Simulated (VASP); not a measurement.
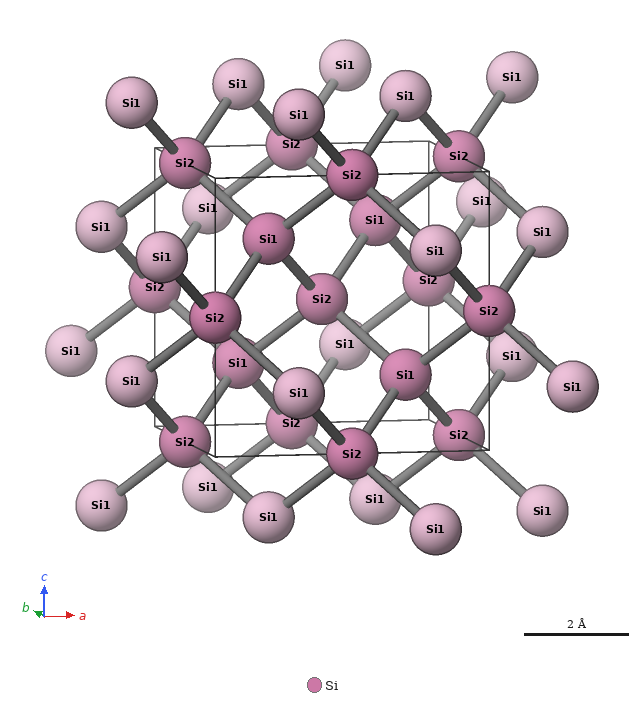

Figure 1. The structure as given in the input (ball-and-stick view of the cell 4 times as large as that of the calculation, set on its symmetry axes, seen slightly off an axis; neighbours outside the cell are drawn fainter; atoms are numbered from 1 in the order of the input). Near neighbours in the crystal (not all of them lie inside the picture): Si has 4 Si at 2.36 Å.

Si: geometry relaxation (part 1 of 2)

System: Si (Fd-3m, 2 atoms in the cell).
Method: Kohn-Sham DFT of a periodic cell, PBEsol, VASP PAW PBE potentials, recommended, no spin polarisation (VASP 6.6.1).

The structure derives from a Materials Project entry.

**OSZICAR**
```
N       E                     dE             d eps       ncg     rms          rms(c)
DAV:   1    -0.265331932788E+01   -0.26533E+01   -0.19951E+03   480   0.364E+02
DAV:   2    -0.115908145285E+02   -0.89375E+01   -0.88290E+01   744   0.570E+01
DAV:   3    -0.116650806858E+02   -0.74266E-01   -0.74266E-01   544   0.622E+00
DAV:   4    -0.116652820683E+02   -0.20138E-03   -0.20138E-03   760   0.335E-01
DAV:   5    -0.116652821585E+02   -0.90220E-07   -0.90411E-07   576   0.475E-03    0.609E+00
DAV:   6    -0.115148070113E+02    0.15048E+00   -0.93166E-02   552   0.154E+00    0.367E+00
DAV:   7    -0.114460479523E+02    0.68759E-01   -0.16665E-01   552   0.215E+00    0.199E-01
DAV:   8    -0.114463711333E+02   -0.32318E-03   -0.37907E-03   512   0.442E-01    0.671E-02
DAV:   9    -0.114464310769E+02   -0.59944E-04   -0.70287E-05   704   0.655E-02    0.520E-02
DAV:  10    -0.114464417520E+02   -0.10675E-04   -0.94194E-06   528   0.221E-02    0.994E-03
DAV:  11    -0.114464415204E+02    0.23156E-06   -0.22857E-07   696   0.299E-03    0.159E-03
DAV:  12    -0.114464415964E+02   -0.76014E-07   -0.11604E-07   488   0.266E-03
   1 F= -.11446442E+02 E0= -.11446442E+02  d E =-.114464E+02
       N       E                     dE             d eps       ncg     rms          rms(c)
DAV:   1    -0.114472128630E+02   -0.77134E-03   -0.20752E-02   552   0.809E-01    0.136E-01
DAV:   2    -0.114468320908E+02    0.38077E-03   -0.33067E-04   560   0.111E-01    0.763E-02
DAV:   3    -0.114466478560E+02    0.18423E-03   -0.41653E-04   568   0.103E-01    0.281E-02
DAV:   4    -0.114466480935E+02   -0.23749E-06   -0.27490E-06   584   0.142E-02    0.255E-02
DAV:   5    -0.114466489132E+02   -0.81975E-06   -0.47176E-07   528   0.470E-03    0.594E-03
DAV:   6    -0.114466488292E+02    0.83965E-07   -0.47663E-09   240   0.584E-04
   2 F= -.11446649E+02 E0= -.11446649E+02  d E =-.207233E-03
       N       E                     dE             d eps       ncg     rms          rms(c)
DAV:   1    -0.114469276649E+02   -0.27875E-03   -0.33688E-03   568   0.325E-01    0.556E-02
DAV:   2    -0.114468625272E+02    0.65138E-04   -0.53430E-05   544   0.444E-02    0.313E-02
DAV:   3    -0.114468317658E+02    0.30761E-04   -0.67935E-05   552   0.414E-02    0.112E-02
DAV:   4    -0.114468316333E+02    0.13246E-06   -0.45218E-07   568   0.579E-03    0.101E-02
DAV:   5    -0.114468307492E+02    0.88407E-06   -0.73562E-08   352   0.188E-03    0.235E-03
DAV:   6    -0.114468307837E+02   -0.34431E-07   -0.16715E-09   256   0.332E-04
   3 F= -.11446831E+02 E0= -.11446831E+02  d E =-.389187E-03
```

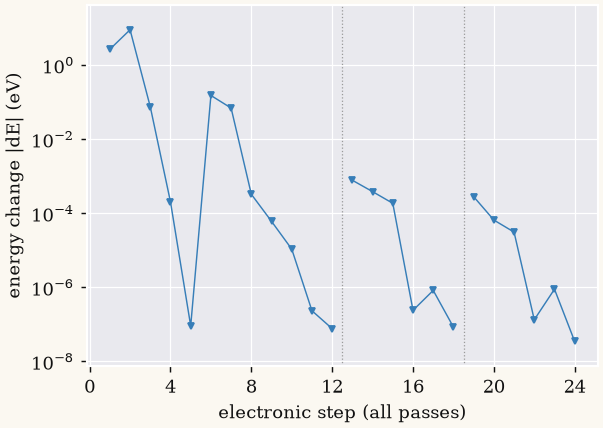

Figure 2. Convergence of the self-consistent field: energy change |dE| against the electronic step. Each stretch between dotted lines is the SCF of one geometry step of a relaxation. The 3 ionic steps take 6 to 12 electronic steps each. The density is held fixed in the first few steps, and dE rises again when its update begins.

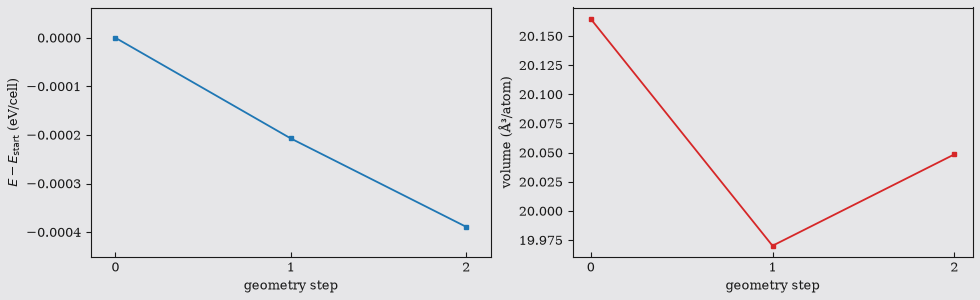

Figure 3. Progress of the relaxation, step by step (steps are counted from 0). After 2 geometry steps the energy has fallen by 0.4 meV per cell of the calculation. All forces vanish by symmetry, so only the cell relaxes. The atoms keep their places relative to the cell (all moves are under 0.005 Å). Cell: a = b = c 5.444 → 5.433 Å (−0.2 %). Volume −0.6 %. Distances before and after: Si1–Si2 2.357 → 2.353 Å. The space group stays Fd-3m (No. 227). (Atoms are counted from 1 in the order of the input.)

**Parts of OUTCAR**
```
EDIFF = 1E-7
   EDIFFG = -0.01
   ENCUT = 200
   GGA = PS
   IBRION = 2
   ISIF = 3
   ISMEAR = 0
   LASPH = T
   LREAL = F
   NELM = 60
   NSW = 40
   PREC = Accurate

 ion  position               nearest neighbor table
   1  0.750  0.750  0.750-   2 2.36   2 2.36   2 2.36   2 2.36
   2  0.500  0.500  0.500-   1 2.36   1 2.36   1 2.36   1 2.36

  LATTYP: Found a face centered cubic cell.
 ALAT       =     5.4437023800

  Lattice vectors:

 A1 = (   0.0000000000,   2.7218511900,   2.7218511900)
 A2 = (   2.7218511900,   0.0000000000,   2.7218511900)
 A3 = (   2.7218511900,   2.7218511900,   0.0000000000)

Analysis of symmetry for initial positions (statically):
=====================================================================
 Subroutine PRICEL returns:
 Original cell was already a primitive cell.

 Routine SETGRP: Setting up the symmetry group for a
 face centered cubic supercell.

 Subroutine GETGRP returns: Found 48 space group operations
 (whereof 24 operations were pure point group operations)
 out of a pool of 48 trial point group operations.

The static configuration has the point symmetry T_d .
 The point group associated with its full space group is O_h .

Analysis of symmetry for dynamics (positions and initial velocities):
=====================================================================
 Subroutine PRICEL returns:
 Original cell was already a primitive cell.

 Routine SETGRP: Setting up the symmetry group for a
 face centered cubic supercell.

 Subroutine GETGRP returns: Found 48 space group operations
 (whereof 24 operations were pure point group operations)
 out of a pool of 48 trial point group operations.

The dynamic configuration has the point symmetry T_d .
 The point group associated with its full space group is O_h .

 Subroutine INISYM returns: Found 48 space group operations
 (whereof 24 operations are pure point group operations),
 and found     1 'primitive' translations

----------------------------------------------------------------------------------------

                                     Primitive cell

  volume of cell :      40.3295

  direct lattice vectors                    reciprocal lattice vectors
     0.000000000  2.721851190  2.721851190    -0.183698507  0.183698507  0.183698507
     2.721851190  0.000000000  2.721851190     0.183698507 -0.183698507  0.183698507
     2.721851190  2.721851190  0.000000000     0.183698507  0.183698507 -0.183698507

  length of vectors
     3.849278868  3.849278868  3.849278868     0.318175147  0.318175147  0.318175147

  position of ions in fractional coordinates (direct lattice)
     0.750000000  0.750000000  0.750000000
     0.500000000  0.500000000  0.500000000

  ion indices of the primitive-cell ions
   primitive index   ion index
                 1           1
                 2           2

----------------------------------------------------------------------------------------

 KPOINTS: k-points

Automatic generation of k-mesh.
 Grid dimensions read from file:
 generate k-points for:    8    8    8

 Generating k-lattice:

  Cartesian coordinates                     Fractional coordinates (reciprocal lattice)
    -0.022962313  0.022962313  0.022962313     0.125000000  0.000000000  0.000000000
     0.022962313 -0.022962313  0.022962313     0.000000000  0.125000000  0.000000000
     0.022962313  0.022962313 -0.022962313     0.000000000  0.000000000  0.125000000

  Length of vectors
     0.039771893  0.039771893  0.039771893

  Shift w.r.t. Gamma in fractional coordinates (k-lattice)
     0.000000000  0.000000000  0.000000000

 Subroutine IBZKPT returns following result:
 ===========================================

 Found     29 irreducible k-points:

 Following reciprocal coordinates:
            Coordinates               Weight
  0.000000  0.000000  0.000000      1.000000
  0.125000  0.000000  0.000000      8.000000
  0.250000  0.000000  0.000000      8.000000
  0.375000  0.000000  0.000000      8.000000
  0.500000  0.000000  0.000000      4.000000
  0.125000  0.125000  0.000000      6.000000
  0.250000  0.125000  0.000000     24.000000
  0.375000  0.125000  0.000000     24.000000
  0.500000  0.125000  0.000000     24.000000
 -0.375000  0.125000  0.000000     24.000000
 -0.250000  0.125000  0.000000     24.000000
 -0.125000  0.125000  0.000000     12.000000
  0.250000  0.250000  0.000000      6.000000
  0.375000  0.250000  0.000000     24.000000
  0.500000  0.250000  0.000000     24.000000
 -0.375000  0.250000  0.000000     24.000000
 -0.250000  0.250000  0.000000     12.000000
  0.375000  0.375000  0.000000      6.000000
  0.500000  0.375000  0.000000     24.000000
 -0.375000  0.375000  0.000000     12.000000
  0.500000  0.500000  0.000000      3.000000
  0.375000  0.250000  0.125000     24.000000
  0.500000  0.250000  0.125000     48.000000
 -0.375000  0.250000  0.125000     24.000000
 [... further k-points ...]
   k-points           NKPTS =     29   k-points in BZ     NKDIM =     29   number of bands    NBANDS=      8
   number of dos      NEDOS =    301   number of ions     NIONS =      2
   total plane-waves  NPLWV =   5832
   dimension x,y,z NGX =    18 NGY =   18 NGZ =   18
   dimension x,y,z NGXF=    36 NGYF=   36 NGZF=   36
   ions per type =               2
   NGX,Y,Z   is equivalent  to a cutoff of   7.77,  7.77,  7.77 a.u.
   NGXF,Y,Z  is equivalent  to a cutoff of  15.55, 15.55, 15.55 a.u.
 SYSTEM =  unknown system
   PREC   = accura    normal or accurate (medium, high low for compatibility)
   ISTART =      0    job   : 0-new  1-cont  2-samecut
   ICHARG =      2    charge: 1-file 2-atom 10-const
   ISPIN  =      1    spin polarized calculation?
   LNONCOLLINEAR =      F non collinear calculations
   LSORBIT =      F    spin-orbit coupling
   LASPH  =      T    aspherical Exc in radial PAW
   ENCUT  =  200.0 eV  14.70 Ry    3.83 a.u.   4.44  4.44  4.44*2*pi/ulx,y,z
   NELM   =     60;   NELMIN=  2; NELMDL= -5     # of ELM steps
   EDIFF  = 0.1E-06   stopping-criterion for ELM
   LREAL  =      F    real-space projection
   EDIFFG = -.1E-01   stopping-criterion for IOM
   NSW    =     40    number of steps for IOM
   IBRION =      2    ionic relax: 0-MD 1-quasi-New 2-CG
   NFREE  =      1    steps in history (QN), initial steepest desc. (CG)
   ISIF   =      3    stress and relaxation
   ISYM   =      2    0-nonsym 1-usesym 2-fastsym
   POTIM  = 0.5000    time-step for ionic-motion
   TEBEG  =    0.0;   TEEND  =   0.0 temperature during run
   PSTRESS=    0.0 pullay stress
   NELECT =       8.0000    total number of electrons
   NUPDOWN=      -1.0000    fix difference up-down
   EMIN   =  10.00;   EMAX   =-10.00  energy-range for DOS
   EFERMI =   0.00;   METHOD = LEGACY
   ISMEAR =     0;   SIGMA  =   0.02  broadening in eV -4-tet -1-fermi 0-gaus
   EFERMI_NEDOS =   21; number of points for ismear=-14 and -15
   IALGO  =     38    algorithm
   IMIX   =      4    mixing-type and parameters
     AMIX     =   0.40;   BMIX     =  1.00
     AMIX_MAG =   1.60;   BMIX_MAG =  1.00
  volume/ion in A,a.u.               =      20.16       136.08
  Fermi-wavevector in a.u.,A,eV,Ry     =   0.954766  1.804247 12.402783  0.911579
  Thomas-Fermi vector in A             =   2.083543
   LORBIT       =      0    0 simple, 1 ext, 2 COOP (PROOUT), +10 PAW based schemes
   GGA     = PS    functional components
   LHFCALC =     F    Hartree Fock is set to
   AEXX    =    0.0000 exact exchange contribution
   IVDW    =     0    specifies the selected vdW correction
   LEPSILON=     F    determine dielectric tensor
   LRPA    =     F    only Hartree local field effects (RPA)
 conjugate gradient relaxation of ions
 non-spin polarized calculation
 Gauss-broadening in eV      SIGMA  =   0.02
  energy-cutoff  :      200.00
  volume of cell :       40.33
 maximum number of plane-waves:       273
 NGX is ok and might be reduce to    18
   NGX =  9   NGY =  9   NGZ =  9

--------------------------------------- Ionic step        1  -------------------------------------------
```

Run time: the PBEsol cell relaxation behind this (2 atoms in its input) took 4.9 s (wall time) on one MPI rank of Intel Xeon Platinum 8488C (Sapphire Rapids). The command was `mpirun -np 1 vasp_std > vasp.out`. The host was shared, so the time is rough.
